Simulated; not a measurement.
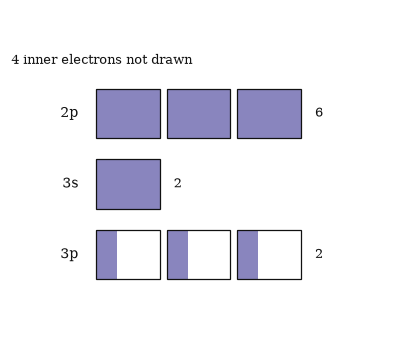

Fig. 1: The outer shells as the input fills them: a box for each of the 2l + 1 orbitals, shaded by the share of the shell that is filled, with the electron count at the right.

## Ar⁴⁺: atomic calculation

The argon ion Ar⁴⁺ in the configuration [Ne] 3s2 3p2 (open shells shared over both j by 2j + 1). Computed at this level: Dirac Kohn-Sham, BLYP, spin-unpolarised, spherical densities, finite nucleus (the in-house radial solver).

**Results in brief**

- outcome: converged
- total energy: −524.132239 hartree
- kinetic energy: 527.443708 hartree
- electron–nucleus energy: −1216.9569 hartree
- Hartree energy: 194.475997 hartree
- exchange–correlation energy: −29.095049 hartree
- radius at density 0.001 e/bohr³: 2.79 bohr
- SCF iterations: 16
- hardware: 1 CPU thread, shared host

**The input**
```
Z 18
configuration [Ne] 3s2 3p2
relativity Dirac
functional b88,lyp
spin unpolarised
j_filling average
nucleus finite rms 3.4274 fm
c 137.035999084
```

Energies in input and log are in hartree, lengths in bohr (the nuclear radius in fm).

**The program's output**
```
1s1/2   1   2.0000        -117.32497397
2s1/2   1   2.0000         -13.40823953
2p1/2   1   2.0000         -11.01791295
2p3/2   1   4.0000         -10.93489510
3s1/2   1   2.0000          -2.99363850
3p1/2   1   0.6667          -2.40999780
3p3/2   1   1.3333          -2.39973304
Etot -524.1322394981594
Ekin 527.4437078651703
Encl -1216.9568951944887
Eh 194.47599676305182
Exc -29.09504893189289
err 2.378055589421001e-09
it 16
```

**Orbitals**

| orbital | occupation | energy (eV) | ⟨r⟩ (bohr) | outer maximum (bohr) |
| --- | --- | --- | --- | --- |
| 1s | 2 | −3192.6 | 0.08571 | 0.0561 |
| 2s | 2 | −364.857 | 0.4129 | 0.338 |
| 2p1/2 | 2 | −299.813 | 0.3733 | 0.279 |
| 2p3/2 | 4 | −297.554 | 0.3757 | 0.280 |
| 3s | 2 | −81.461 | 1.254 | 1.11 |
| 3p1/2 | 0.667 | −65.579 | 1.333 | 1.16 |
| 3p3/2 | 1.333 | −65.300 | 1.338 | 1.17 |

**Slater integrals of the outer shells (hartree)**

```csv
integral,value
"F0(3p3/2,3p3/2)",0.6731
"F2(3p3/2,3p3/2)",0.3430
"F0(3p3/2,3p1/2)",0.6744
"F2(3p3/2,3p1/2)",0.3436
"G0(3p3/2,3p1/2)",0.6742
"G2(3p3/2,3p1/2)",0.3436
"F0(3p3/2,3s1/2)",0.6941
"G1(3p3/2,3s1/2)",0.4647
"F0(3p3/2,2p3/2)",0.9086
"F2(3p3/2,2p3/2)",0.1785
"G0(3p3/2,2p3/2)",0.0731
"G2(3p3/2,2p3/2)",0.0746
"F0(3p1/2,3p1/2)",0.6758
"F2(3p1/2,3p1/2)",0.3442
"F0(3p1/2,3s1/2)",0.6955
"G1(3p1/2,3s1/2)",0.4657
"F0(3p1/2,2p3/2)",0.9118
"F2(3p1/2,2p3/2)",0.1795
"G0(3p1/2,2p3/2)",0.0723
"G2(3p1/2,2p3/2)",0.0746
```

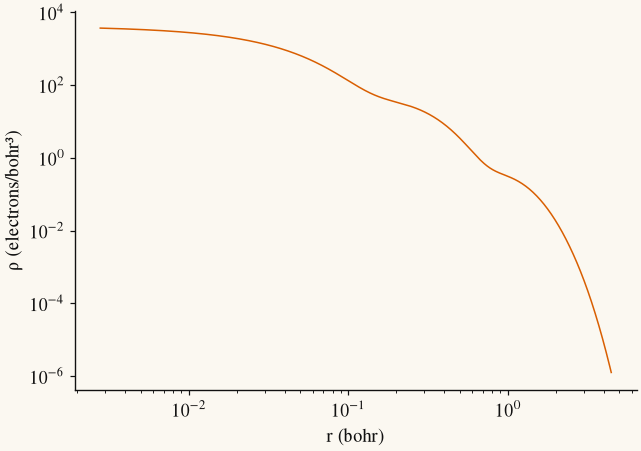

Fig. 2: The electron density ρ(r) on a logarithmic scale. The density falls from 3700 electrons/bohr³ at the inner end (r = 0.0028 bohr) to 0.001 at r = 2.79 bohr, a common measure of the size of an atom or ion. The steps in the slope mark the shells; the radial density has its minima at 0.14 and 0.86 bohr.

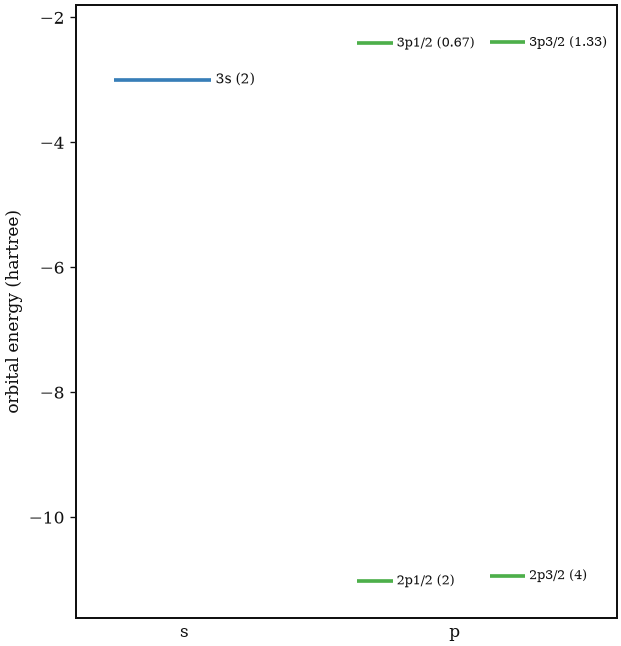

Fig. 3: The outer levels are drawn by angular momentum (occupations in brackets, the lower j at the left of each column). The highest occupied level is 3p3/2 at −2.40 hartree. From the top down the occupied levels run 3p3/2 (−2.40 hartree), 3p1/2 (−2.41 hartree), 3s (−2.99 hartree), 2p3/2 (−10.93 hartree), 2p1/2 (−11.02 hartree). Spin-orbit splittings: 3p 0.0103 hartree, 2p 0.0830 hartree. The semi-empirical ionisation energy (NIST) is 74.8 eV; minus the highest level, 65.3 eV, lies 13 % below it, as is usual for a semilocal functional, whose potential decays too fast.

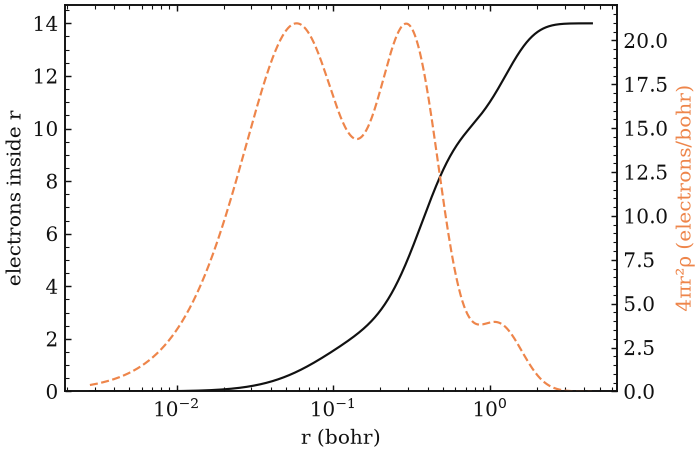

Fig. 4: The number of electrons inside radius r (solid) and the radial density 4πr²ρ (dashed). The count levels off at 14 electrons. Half of them lie within 0.400 bohr, 90 % within 1.43 bohr and 99 % within 2.30 bohr. The radial density has minima at 0.141 and 0.860 bohr, where the count stands at 2.2 and 10.5; these part the shells that the density resolves.

Time and hardware: the run behind this took 0.09 s on one thread (processor not recorded).
